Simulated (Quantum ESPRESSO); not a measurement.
# Li: Eliashberg function

Lithium (Li) in the cubic space group Im3̄m, with a = 3.366 Å. Computed with LDA in Quantum ESPRESSO: phonons by linear response on 4 × 4 × 4 wavevectors, at the computed lattice constants.

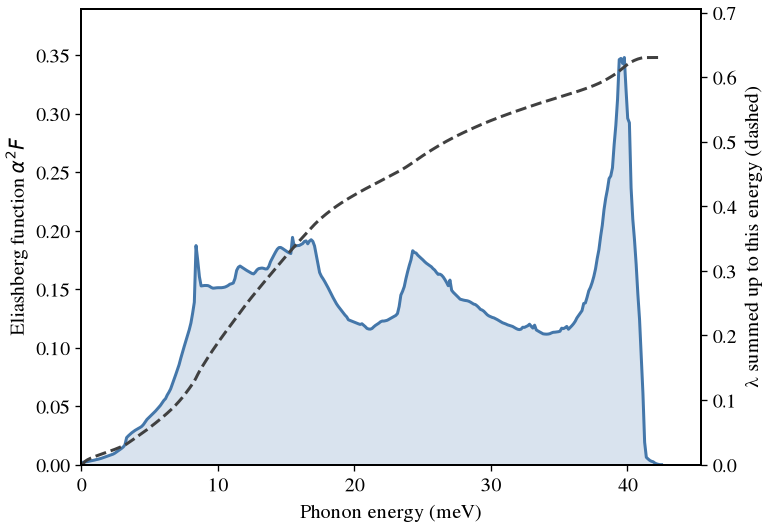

α²F counts the phonons at each energy, weighted by how strongly they scatter electrons at the Fermi level; λ is twice the integral of α²F(ω)/ω. The dashed line ends at λ = 0.65. Half of it comes from phonons under 14.7 meV, although α²F peaks at 39.8 meV: each phonon counts with one over its energy. The logarithmic mean of the phonon energies, weighted by the coupling, is 13.3 meV. With μ* = 0.1 for the Coulomb repulsion the Allen–Dynes formula turns these numbers into a superconducting transition near 4 K, an estimate that depends strongly on λ and μ*.

Measured cost of this study's runs, whether or not they are used above (LDA, Li, 1 atom, k-mesh 12×12×12, cutoff 74 Ry, q-mesh 4×4×4), on shared hosts:

| program | run | hardware | wall time |
| --- | --- | --- | --- |
| Quantum ESPRESSO's ph.x | phonons by linear response | 2 MPI ranks of Intel Xeon Platinum 8488C (Sapphire Rapids) | 7.2 min |
| Quantum ESPRESSO's matdyn.x | phonon density of states, Eliashberg function | 1 thread of Intel Xeon Platinum 8488C (Sapphire Rapids) | 26 s |

Each time is that of one step. Some steps read the files of earlier runs, which need not all be listed here.

[This study's Quantum ESPRESSO runs used version 7.5.]
